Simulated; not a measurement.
# ZrC: phonon dispersion

ZrC (space group Fm3̄m, No. 225), with a = 4.669 Å. The plot shows phonons computed with PBEsol from force constants that density-functional perturbation theory gave on 4 × 4 × 4 wavevectors (a plane-wave cutoff of 420 eV and 16 × 16 × 16 k-points), at the computed lattice constants. Acoustic and optical branches have colours of their own. The density of states is smoothed a little.

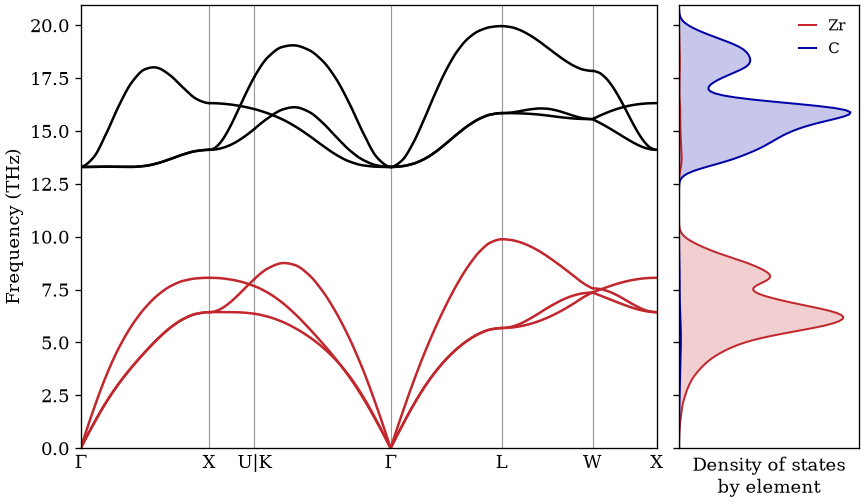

A gap from 9.88 to 13.30 THz parts the acoustic from the optical branches. Zr has most of the kinetic energy under the gap (nearly 100 %), C over it (nearly 100 %). Along Γ–X, for example, the two lowest branches coincide: they are the transverse acoustic pair, which reaches 6.43 THz at X. The zero-point energy comes to 70 meV per atom.

```
point                      frequencies (THz)
    Γ                  0.00 (3×), 13.30 (3×)
    X     6.43 (2×), 8.06, 14.11 (2×), 16.31
 U, K  6.36, 7.66, 8.00, 15.10, 16.03, 17.56
    L     5.68 (2×), 9.88, 15.84 (2×), 19.96
    W     7.36 (2×), 7.56, 15.56 (2×), 17.84
```

The run (DFPT phonons, PBEsol, ZrC, 2 atoms, k-mesh 16×16×16, cutoff 420 eV, q-mesh 4×4×4) took 4 min on 4 threads of Arm Neoverse V1, shared host.
